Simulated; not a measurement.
# Formation energy of O_P in GaP

O on a P site (O_P) in GaP (F4̄3m), in a supercell of 54 atoms. The total energies were computed with HSE06, at geometries from r²SCAN. Formation energies are given with chemical potentials of the pure elements. For P that is the P-rich limit. Other conditions shift all charge states alike, by an amount that depends on the compounds of O too. Each straight piece belongs to one charge state, whose charge is the slope; dots mark the transition levels.

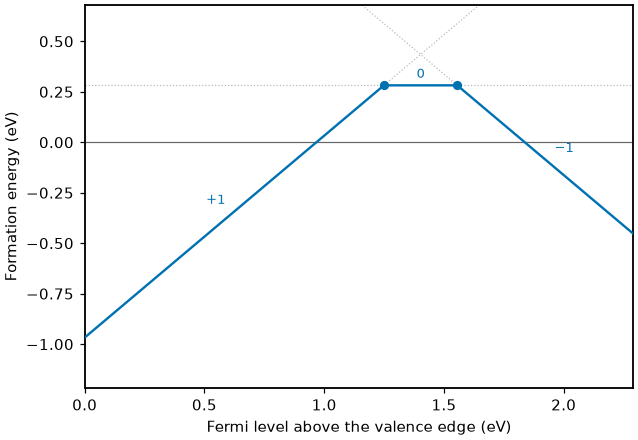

**Which charge state is the lowest with the Fermi level 1.8 eV above the valence edge, and what does the defect cost there?** −1, at 0.04 eV.

**Where is the level ε(+1/0)?** 1.25 eV above the valence edge, which is 1.04 eV below the conduction edge.

Where a line runs below zero the crystal would take up the defect until the Fermi level has moved. Charge states from +1 to −1 were run. Charged states carry corrections for the periodic images and the potential's zero, of up to 0.26 eV. The gap is 2.29 eV in HSE06. O is taken from the pure element. If one of its compounds is more stable under these conditions, the defect costs more, by the same amount in every charge state.

Wall times in the study that this comes from, which may hold more runs than are used here, on shared hosts:

| run | level | formula | atoms | charge | k-mesh | cutoff | hardware | wall time |
| --- | --- | --- | --- | --- | --- | --- | --- | --- |
| SCF | HSE06 | Ga27P26O | 54 | -1 | 2×2×2 | 420 eV | 1 × NVIDIA GB200 (shared by up to 2 runs) with 32 threads of Arm Neoverse V2 | 22 s |
| SCF and fields at the nuclei | HSE06, spin-polarised | Ga27P26O | 54 | 0 | 2×2×2 | 420 eV | 1 × NVIDIA GB200 (shared by up to 2 runs) with 32 threads of Arm Neoverse V2 | 51 s |
| SCF | HSE06 | Ga27P26O | 54 | +1 | 2×2×2 | 420 eV | 1 × NVIDIA GB200 (shared by up to 2 runs) with 32 threads of Arm Neoverse V2 | 30 s |
| SCF | HSE06 | GaP | 54 | 0 | 2×2×2 | 420 eV | 1 × NVIDIA GB200 (shared by up to 2 runs) with 32 threads of Arm Neoverse V2 | 14 s |
| SCF | HSE06 | GaP | 2 | 0 | 6×6×6 | 420 eV | 1 × NVIDIA GB200 (shared by up to 2 runs) with 32 threads of Arm Neoverse V2 | 3.2 s |
| place-levels (post-processing) | HSE06 | Ga27P26O | 54 | 0 | – | – | 32 threads of Arm Neoverse V2 | 0.19 s |

Each time is that of one step. Some steps read the files of earlier runs, which need not all be listed here.
